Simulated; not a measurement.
# Preparing Cu2O (Pn-3m) as a host crystal

Before any defect goes in: Cu2O (Pn-3m) at rest, and how it screens a charge.

Program: an electronic-structure code. Level of theory: plane-wave PAW DFT, PBEsol; relaxation of the host's cell and atoms; PAW set soft_1, in the first sound run; inputs show where later runs differ. Results are calculated unless marked as measured.

## Step 1: Set-up

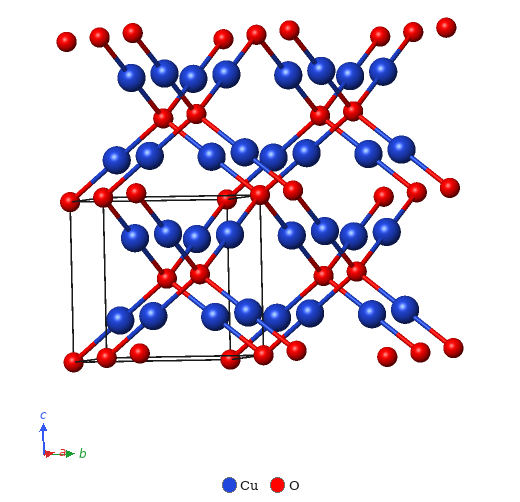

Start, viewed slightly off an axis; copper blue, oxygen red. 2×2×2 cells are drawn. Bonds to atoms that aren't drawn are left out. Some periodic images of atoms are drawn too.

## Step 2: Host cell relaxation

Lattice and positions are set free, within the symmetry that the program keeps.

The input, cell/input.yaml:

```yaml
crystal:
  lattice:
    - [4.22, 0.0, 0.0]
    - [0.0, 4.22, 0.0]
    - [0.0, 0.0, 4.22]
  atoms:
    - { symbol: Cu, position: [0.25, 0.25, 0.25] }
    - { symbol: Cu, position: [0.75, 0.75, 0.25] }
    - { symbol: Cu, position: [0.75, 0.25, 0.75] }
    - { symbol: Cu, position: [0.25, 0.75, 0.75] }
    - { symbol: O, position: [0.0, 0.0, 0.0] }
    - { symbol: O, position: [0.5, 0.5, 0.5] }
basis:
  ecutwfc: 420
  xc_grid: 2
hamiltonian:
  xc: pbesol
  pseudopotentials: { kind: paw, paw: { folder: soft_1 }, xc_functional: pbe }
kpoints:
  mp_grid: { grid: [7, 7, 7] }
scf:
  occupations: { method: fixed }
  max_iter: 100
relax:
  f_tol: 0.005
  max_steps: 60
  cell: {}
output:
  forces: true
  stress: true
checkpoint:
  write: "../cell.run"
  compress: false
  write_wavefunctions: false
  write_every: 100000
```

Command:

```
> dft run input.yaml --threads 32 --pin off --max-ram 56524MiB --backend cuda --events-out ev --progress --plain --runs-dir out --max-vram 78GiB
```

Numbers of over 12 decimals in the logs are rounded to 6 here.

What it wrote:

```text
[... repeated set-up lines and file paths are left out, and long positions are rounded to six places ...]
Engine: dft, aarch64-unknown-linux-gnu
Pseudopotentials: kind: paw
Pseudopotential: Cu, paw, valence charge 19, recommended cutoff 420 eV (normal), soft_1/Cu.paw
Pseudopotential: O, paw, valence charge 6, recommended cutoff 420 eV (normal), soft_1/O.paw
Functional definition: PBEsol
  exchange = pbesol_x
  correlation = pbesol_c
[...]
Crystal: 6 atoms, lattice volume = 75.151 Å³
Basis set: ecut = 420 eV, 1419 PW (Γ), exchange–correlation on 60×60×60 points (8 copies of the dense FFT grid, shifted against one another)
Bands: 53, of which v1, the nominal top of the filled ones, is band 44 counted from 1 (43 counted from 0)
Symmetry: 48 space group operations
Space group: Pn-3m (ITA 224), of the structure as read, at distance tolerance 4.2e-5 Å
k-points: 20 of 343
Non-local potential: Cu, projectors of the file, l = 0: 3, l = 1: 2, l = 2: 3, l = 3: 1
Non-local potential: O, projectors of the file, l = 0: 2, l = 1: 2, l = 2: 1
PAW form: soft (Blöchl's): semilocal exchange-correlation on the pseudo side does not see the compensation charge
PAW frozen core: Cu, regenerated for the run's functional, and the local potential with it (the file was generated under x = pbe(κ = 0.804, μ = 0.219515), c = pbe(β = 0.066725))
PAW frozen core: O, regenerated for the run's functional, and the local potential with it (the file was generated under x = pbe(κ = 0.804, μ = 0.219515), c = pbe(β = 0.066725))
PAW one-centre angular grid: Cu, 590 points (default); XC on 64 Gauss nodes
PAW one-centre angular grid: O, 110 points (default); XC on 64 Gauss nodes
Initial density: superposition of atomic densities (chi_scale 0.1, normalization cell, long waves kept (reshape's long-wave potential 0.00 eV rms))
Initial wavefunctions: pseudopotential atomic-orbital guess
[...]
Functional: x = pbesol(κ = 0.804, μ = 0.123457), c = pbesol(β = 0.046)
SCF iter   1: F=—  HF=-27474.254975 eV  |F-HF|=—  |Δ(HF+E_count)|=         —  Δρ=8.77e-2  dr2=3.03e0  ethr=3.10e-3  ⟨swp⟩=4.0  Hψ=2915  notcnv=0  defer=96
preconditioner: auto → Resta (q_TF=auto, 2.801 Å⁻¹)  ε∞=11.4  [insulator: Δε(μ)=0.463 eV  Ē_g=9.930 eV  n_scr=26 (ndim 8)  ℏωp=32.1 eV  f_vac=0.001  ε∞_Penn≈11.4]
SCF iter   2: F=—  HF=-27473.989745 eV  |F-HF|=—  |Δ(HF+E_count)|=   2.65e-1  Δρ=2.47e-2  dr2=1.45e-1  ethr=3.10e-3  ⟨swp⟩=2.0  Hψ=1811  notcnv=0  defer=109
[...]
SCF iter   5: F=—  HF=-27473.970319 eV  |F-HF|=—  |Δ(HF+E_count)|=   2.15e-2  Δρ=2.80e-3  dr2=2.95e-3  ethr=5.43e-5  ⟨swp⟩=2.1  Hψ=1577  notcnv=0  defer=96
automatic band count: iteration 5 solves 51 bands in place of 53: the levels show a gap, and the empty bands left out lie too high to hold charge; the band table lists the bands solved (type scf.n_extra_bands for more)
SCF iter   6: F=—  HF=-27473.973737 eV  |F-HF|=—  |Δ(HF+E_count)|=   3.42e-3  Δρ=1.03e-3  dr2=6.26e-4  ethr=3.35e-6  ⟨swp⟩=2.0  Hψ=1578  notcnv=0  defer=96
[...]
SCF iter   9: F=-27473.973546 eV  HF=-27473.973546 eV  |F-HF|=1.23e-8  |Δ(HF+E_count)|=   2.07e-7  Δρ=9.27e-6  dr2=5.58e-8  ethr=1.14e-10  ⟨swp⟩=3.0  Hψ=3890  notcnv=0
SCF 1 converged in 9 iterations: F = -27473.973546 eV  dr2 = 5.58e-8
  greatest PAW one-centre occupation: 1.000 electrons in one spin orbital (limit 2), on the Cu atom at site 3 (counted from 0), in its partial waves of l = 0
relax step   1: F+E_penalty+E_count = -27473.97354568 eV  Δ(F+E_penalty+E_count) = +0.000e0 eV  max|allowed force component| = 2.698e-18 eV/Å  Δτ_max = 0.0000 Å  P = +0.201 GPa  Ω = 75.151 Å³  (9 SCF iters, dr2 threshold 1.00e-7 eV, accepted)
[... the SCF cycles and remarks between the steps are left out from here to the last step ...]
relax step   2: F+E_penalty+E_count = -27473.97349604 eV  Δ(F+E_penalty+E_count) = +4.964e-5 eV  max|allowed force component| = 2.776e-17 eV/Å  Δτ_max = 0.0000 Å  P = +0.107 GPa  Ω = 75.205 Å³  energy of the carried Pulay correction = -1.008e-4 eV  (4 SCF iters, dr2 threshold 1.01e-7 eV, accepted)
relax step   3: F+E_penalty+E_count = -27473.97340241 eV  Δ(F+E_penalty+E_count) = +9.363e-5 eV  max|allowed force component| = 1.850e-17 eV/Å  Δτ_max = 0.0000 Å  P = +0.000 GPa  Ω = 75.265 Å³  energy of the carried Pulay correction = -2.145e-4 eV  (6 SCF iters, dr2 threshold 2.85e-8 eV, accepted)
[...]
SCF 4 converged in 6 iterations: F = -27473.973571 eV  dr2 = 1.04e-11
relax step   4: F+E_penalty+E_count = -27473.97357145 eV  Δ(F+E_penalty+E_count) = -1.690e-4 eV  max|allowed force component| = 2.467e-17 eV/Å  Δτ_max = 0.0000 Å  P = +0.005 GPa  Ω = 75.265 Å³  stress off target by 4.63e-3 GPa  SCF on the basis re-selected at this cell (its energy is not comparable with the rows above)  (6 SCF iters)
[...]
SCF converged after 6 iterations
Free energy (F): -27473.973571 eV
Harris-Foulkes:  -27473.973571 eV  (|F-HF|=7.28e-12)
Internal energy: -27473.973571 eV  (E = F + TS)
E sigma→0 (E₀):  -27473.973571 eV
Fermi energy:    11.026554 eV
--- Per-component energies (eV) ---
  E_band       = -1831.516697
  E_kinetic    = 1377.211461
  E_local      = -21363.564085  (includes V_loc(G=0)·N_el)
  E_nonlocal   = 3693.038773
  E_hartree    = 9027.219857
  E_xc         = -409.171433
  E_vxc        = -528.411568  (∫ρ·V_xc dr)
  E_paw        = -7439.449630  (= ΣΔE_a)
  E_vpaw       = -3064.236373  (= ΣTr[D̂ρ^β])
  E_aug_tail   = 0.005351  (compensation charges beyond the density's cutoff)
  E_ewald      = -12360.159252
  E_core_change = 0.895386  (= ΣΔE_core)
  E_smearing   = -0.000000  (= −TS)
  E_closure    = -0.000000  (closes the sum)
  Σ components = -27473.973571   (vs F -27473.973571, Δ=0.00e0)
--- Forces (eV/Å), atoms counted from 1 ---
  atom   1  Cu    -0.00000000    -0.00000000    -0.00000000
  atom   2  Cu    -0.00000000     0.00000000     0.00000000
  atom   3  Cu    -0.00000000     0.00000000    -0.00000000
  atom   4  Cu     0.00000000    -0.00000000    -0.00000000
  atom   5  O      0.00000000     0.00000000     0.00000000
  atom   6  O     -0.00000000     0.00000000    -0.00000000
  max |Σ_I F_I| component: 4.63e-18 eV/Å
--- Stress (GPa, compression-positive) ---
        0.004626      -0.000000       0.000000
       -0.000000       0.004626       0.000000
        0.000000       0.000000       0.004626
  P = ⅓ Tr σ = 0.0046 GPa (0.046 kbar)
--- Band table (eV; the first three rows and the last of 20) ---
  k-point 0: bands = ["-100.8165", "-100.8147", "-100.8147", "-100.8147", [... 45 left out ...] "19.0505", "20.3424", "20.3424", "20.3424"]
  k-point 1: bands = ["-100.8164", "-100.8148", "-100.8147", "-100.8147", [... 45 left out ...] "18.9471", "19.2737", "19.8672", "19.8672"]
  [... further k-points left out ...]
--- Relaxed structure (3 steps of the walk, 3 accepted, 1 SCFs on fresh bases) ---
  F+E_penalty+E_count = -27473.97357145 eV   max|allowed force component| = 2.467e-17 eV/Å   (the final SCF, on the basis selected at the relaxed cell)
  cell:  # Å, volume = 75.2649 Å³
    - [4.222122, 0, 0.0]
    - [0, 4.222122, 0]
    - [0, 0, 4.222122]
  atoms:
    - { symbol: Cu, position: [0.250000, 0.250000, 0.250000] }
    - { symbol: Cu, position: [0.75, 0.75, 0.250000] }
    - { symbol: Cu, position: [0.75, 0.250000, 0.75] }
    - { symbol: Cu, position: [0.250000, 0.75, 0.75] }
    - { symbol: O, position: [0, 0, 0] }
    - { symbol: O, position: [0.500000, 0.500000, 0.500000] }
```

Elapsed: 2.4 s, on 1 × NVIDIA GB200 with 32 threads of Arm Neoverse V2, shared host; peak memory 0.98 GiB.

Little changed from the start: no atom moved by 0.005 Å and no cell edge by 0.1 %.

Numbers from this step:

* pressure: 0.004626 GPa

## Step 3: Dielectric tensors of the host

The response to a uniform electric field gives the electronic dielectric tensor.

This step: plane-wave PAW DFPT, PBEsol; dielectric tensors, Born charges and zone-centre modes of the host; PAW set soft_1.

The input, eps/input.yaml:

```yaml
crystal:
  lattice:
    - [4.2221222976, 0.0, 0.0]
    - [0.0, 4.2221222976, 0.0]
    - [0.0, 0.0, 4.2221222976]
  atoms:
    - { symbol: Cu, position: [0.25, 0.25, 0.25] }
    - { symbol: Cu, position: [0.75, 0.75, 0.25] }
    - { symbol: Cu, position: [0.75, 0.25, 0.75] }
    - { symbol: Cu, position: [0.25, 0.75, 0.75] }
    - { symbol: O, position: [0.0, 0.0, 0.0] }
    - { symbol: O, position: [0.5, 0.5, 0.5] }
basis:
  ecutwfc: 420
hamiltonian:
  xc: pbesol
  pseudopotentials: { kind: paw, paw: { folder: soft_1 }, xc_functional: pbe }
kpoints:
  mp_grid: { grid: [6, 6, 6] }
scf:
  occupations: { method: fixed }
  max_iter: 100
phonons:
  method: dfpt
  dielectric: true
  rigid_motions: translations
```

What it wrote:

```text
[...]
Crystal: 6 atoms, lattice volume = 75.265 Å³
Basis set: ecut = 420 eV, 1419 PW (Γ), exchange–correlation on 60×60×60 points (8 copies of the dense FFT grid, shifted against one another)
Bands: 53, of which v1, the nominal top of the filled ones, is band 44 counted from 1 (43 counted from 0)
Symmetry: 48 space group operations
k-points: 68 of 216 (irreducible under 2 space group operations, time reversal used)
[...]
SCF iter   1: F=—  HF=-27474.253404 eV  |F-HF|=—  |Δ(HF+E_count)|=         —  Δρ=8.75e-2  dr2=3.02e0  ethr=3.10e-3  ⟨swp⟩=4.0  Hψ=9920  notcnv=0  defer=317
[...]
SCF iter   2: F=—  HF=-27473.986451 eV  |F-HF|=—  |Δ(HF+E_count)|=   2.67e-1  Δρ=2.46e-2  dr2=1.44e-1  ethr=3.10e-3  ⟨swp⟩=2.0  Hψ=6158  notcnv=0  defer=372
[...]
SCF iter  13: F=-27473.972405 eV  HF=-27473.972405 eV  |F-HF|=3.64e-12  |Δ(HF+E_count)|=    0.00e0  Δρ=1.62e-7  dr2=1.33e-11  ethr=1.00e-12  ⟨swp⟩=10.1  Hψ=17635  notcnv=0
SCF 1 converged in 13 iterations: F = -27473.972405 eV  dr2 = 1.33e-11
[...]
the response reads at least the filled bands of the reference SCF and the lowest empty band at each k-point, and that SCF's band table does not vouch for those bands. The notice of the band table in this run's record says why
[...]
DFPT response loops at Γ: preconditioner auto → Resta (q_TF=auto, 2.800 Å⁻¹)  ε∞=10.4 (no band partly filled); β = 1.00, the filter's whole step (`scf.mixing.beta` (0.50) is not read by the response loops at its default; [...]
── the response to a field inside a basis, on 10×10×10 k-points: an SCF that follows is theirs, and a resumed run solves both again ──
[...]
Bands: 45, of which v1, the nominal top of the filled ones, is band 44 counted from 1 (43 counted from 0)
k-points: 35
[...]
Eigensolver: Dense (35 Hₖ)
SCF iter   1: F=—  HF=-27473.891213 eV  |F-HF|=—  |Δ(HF+E_count)|=         —  Δρ=3.49e-4  dr2=2.44e-5  ethr=1.00e-1
[...]
SCF iter   3: F=—  HF=-27473.891251 eV  |F-HF|=—  |Δ(HF+E_count)|=   4.11e-6  Δρ=2.64e-4  dr2=2.46e-5  ethr=2.77e-8
[...]
SCF 1 converged in 6 iterations: F = -27473.891226 eV  dr2 = 7.17e-8
[...]
SCF converged after 13 iterations
[...]
--- Phonons (Γ-DFPT): 2 representative perturbations + reference, on 68 of 216 k-points (Σ response iterations 20) ---
  k mesh reduced under 2 symmetry operations, with k and −k counted as one. Each operation leaves every solved perturbation unchanged. A smaller set is not considered because the run solves the response to a homogeneous field
  ASR residual: 1.495e-4 → 0.000e0 eV/Å²; symmetrization residual: 2.509e-5 eV/Å²
  ASR residual per site (eV/Å²): 8.30e-5 8.30e-5 8.30e-5 8.30e-5 1.50e-4 1.50e-4
  Γ frequencies (cm⁻¹): 0.00 0.00 0.00 67.84 67.84 67.84 83.93 83.93 145.96 145.96 145.96 358.20 530.01 530.01 530.01 649.22 649.22 649.22
  ε∞ (high-frequency dielectric tensor):
        9.747694    -0.000000     0.000000
       -0.000000     9.747694     0.000000
        0.000000     0.000000     9.747694
  ε⁰ (static dielectric tensor: ions relaxed, cell fixed):
       10.678830    -0.000000     0.000000
       -0.000000    10.678830    -0.000000
        0.000000    -0.000000    10.678830
  ε⁰ − ε∞ (ionic part):
        0.931136     0.000000     0.000000
        0.000000     0.931136    -0.000000
        0.000000    -0.000000     0.931136
  softest optical mode at Γ: 67.84 cm⁻¹; the repairs (sum rule, projections) moved no ω² at Γ by more than (3.20 cm⁻¹)²
  Born effective charges Z* (e; rows j = field, columns β = displacement):
    site 0:
         0.83234    0.39221    0.39221
         0.39221    0.83234    0.39221
         0.39221    0.39221    0.83234
    site 1:
         0.83234    0.39221   -0.39221
         0.39221    0.83234   -0.39221
        -0.39221   -0.39221    0.83234
    site 2:
         0.83234   -0.39221    0.39221
        -0.39221    0.83234   -0.39221
         0.39221   -0.39221    0.83234
    site 3:
         0.83234   -0.39221   -0.39221
        -0.39221    0.83234    0.39221
        -0.39221    0.39221    0.83234
    site 4:
        -1.66468   -0.00000   -0.00000
        -0.00000   -1.66468    0.00000
        -0.00000   -0.00000   -1.66468
    site 5:
        -1.66468   -0.00000   -0.00000
        -0.00000   -1.66468    0.00000
        -0.00000   -0.00000   -1.66468
  Z* charge neutrality: 3.041e-4 e pre-enforcement
  solved inside a basis spanned on kpoints, on 10×10×10 k-points transformed towards the longest dipole: ε∞ is read to err by 4.7e-2, Z* by 2.0e-2 e (field_mesh: kpoints solves on kpoints); Z* is corrected for what the basis lacks
  optical modes at Γ without the LO–TO term, one row a degenerate level:
      ω (cm⁻¹)  modes    IR ((D/Å)²/amu)
         67.84      3             0.0000
         83.93      2             0.0000
        145.96      3             0.7034
        358.20      1             0.0000
        530.01      3             0.0000
        649.22      3            27.6313
  optical modes at Γ + LO–TO along q̂ = [1.0000, 0.0000, 0.0000]:
      ω (cm⁻¹)  modes    IR ((D/Å)²/amu)
         67.84      3             0.0000
         83.93      2             0.0000
        145.96      2             0.4690
        148.13      1             0.2059
        358.20      1             0.0000
        530.01      3             0.0000
        649.22      2            18.4209
[...]
optical modes at Γ + LO–TO along q̂ = [0.0000, 1.0000, 0.0000]:
      ω (cm⁻¹)  modes    IR ((D/Å)²/amu)
[...]
358.20      1             0.0000
        530.01      3             0.0000
        649.22      2            18.4209
        669.56      1             9.2390
  optical modes at Γ + LO–TO along q̂ = [0.0000, 0.0000, 1.0000]:
      ω (cm⁻¹)  modes    IR ((D/Å)²/amu)
         67.84      3             0.0000
         83.93      2             0.0000
        145.96      2             0.4690
        148.13      1             0.2059
        358.20      1             0.0000
        530.01      3             0.0000
        649.22      2            18.4209
        669.56      1             9.2390
```

Elapsed: 12 s, on 1 × NVIDIA GB200 with 32 threads; peak memory 2 GiB.

Electronic dielectric tensor:

```
9.75 0.00 0.00
0.00 9.75 0.00
0.00 0.00 9.75
```

Static dielectric tensor:

```
10.68  0.00  0.00
 0.00 10.68  0.00
 0.00  0.00 10.68
```

The electronic dielectric tensor is isotropic, 9.75. The static dielectric tensor is isotropic, 10.68.

## Step 4: Primitive cell on a dense mesh

A dense mesh gives the host's converged energy, against which the supercell's sampling is tested.

This step: plane-wave PAW DFT, PBEsol; single point of the host's primitive cell on a dense mesh; PAW set soft_1.

dense/input.yaml, as its differences from eps/input.yaml of step 3:

```diff
@@ -14,2 +14,3 @@
   ecutwfc: 420
+  xc_grid: 2
 hamiltonian:
@@ -18,9 +19,5 @@
 kpoints:
-  mp_grid: { grid: [6, 6, 6] }
+  mp_grid: { grid: [7, 7, 7] }
 scf:
-  occupations: { method: fixed }
-  max_iter: 100
-phonons:
-  method: dfpt
-  dielectric: true
-  rigid_motions: translations
+  occupations: { method: fermi_dirac, width: 0.01 }
+  max_iter: 80
```

What it wrote:

```text
[...]
device memory: the entry about to start is reckoned to put 1.5 GiB on a device that reports 155.5 GiB free (of which the cap on the GPU budget leaves the run 78.0 GiB)
GPU FFT provider: cuFFT
GPU libraries: cuBLAS 13.8.1, cuFFT 12.4.0, cuSOLVER 12.3.2
GPU matrix products: emulated (plane waves: as basis.precision tells), large ones in fixed point in workspaces of 1.00 GiB
Crystal: 6 atoms, lattice volume = 75.265 Å³
Basis set: ecut = 420 eV, 1419 PW (Γ), exchange–correlation on 60×60×60 points (8 copies of the dense FFT grid, shifted against one another)
Bands: 50, of which v1, the nominal top of the filled ones, is band 44 counted from 1 (43 counted from 0)
Symmetry: 48 space group operations
[...]
k-points: 20 of 343
[...]
GPU buffer pool allocated for 27000 grid points (all kernels)
GPU transforms: local potential and band sums: pruned to the plane-wave sphere, on 30×30×30
[...]
SCF iter   1: F=—  HF=-27474.256311 eV  |F-HF|=—  |Δ(HF+E_count)|=         —  Δρ=8.76e-2  dr2=3.03e0  ethr=3.10e-3  ⟨swp⟩=5.1  Hψ=3094  notcnv=0
[...]
SCF iter   9: F=-27473.973571 eV  HF=-27473.973571 eV  |F-HF|=1.90e-9  |Δ(HF+E_count)|=   9.57e-8  Δρ=6.12e-6  dr2=2.53e-8  ethr=1.14e-10  ⟨swp⟩=3.0  Hψ=2194  notcnv=0
SCF 1 converged in 9 iterations: F = -27473.973571 eV  dr2 = 2.53e-8
[...]
SCF converged after 9 iterations
Free energy (F): -27473.973571 eV
[...]
Internal energy: -27473.973571 eV  (E = F + TS)
E sigma→0 (E₀):  -27473.973571 eV
Fermi energy:    11.310844 eV
[...]
```

Run time: 1.5 s. Hardware: 1 × NVIDIA GB200 with 32 threads; peak memory 1 GiB; 2.5 s of CPU time.

(Continued in part 2 of 2.)

[Logs are printed without paths, hosts, clocks, repeated set-up lines and the standing remarks that a program may print on its own settings, such as how far it seeks lower states.]

[Hosts, paths, dates, database ids (printed as entryN), source tags and the programs' standing remarks are cut or masked in the printed files.]

[Runs of the host that timed out are not shown.]

[For some hosts the program warned that the k-mesh of the response run may be too coarse for force constants and the static dielectric constant; such warnings are not always shown.]

[The program warned that the k-mesh of a response run behind this text may be too coarse: force constants, and the static dielectric constant and all else formed from them, are not shown converged.]
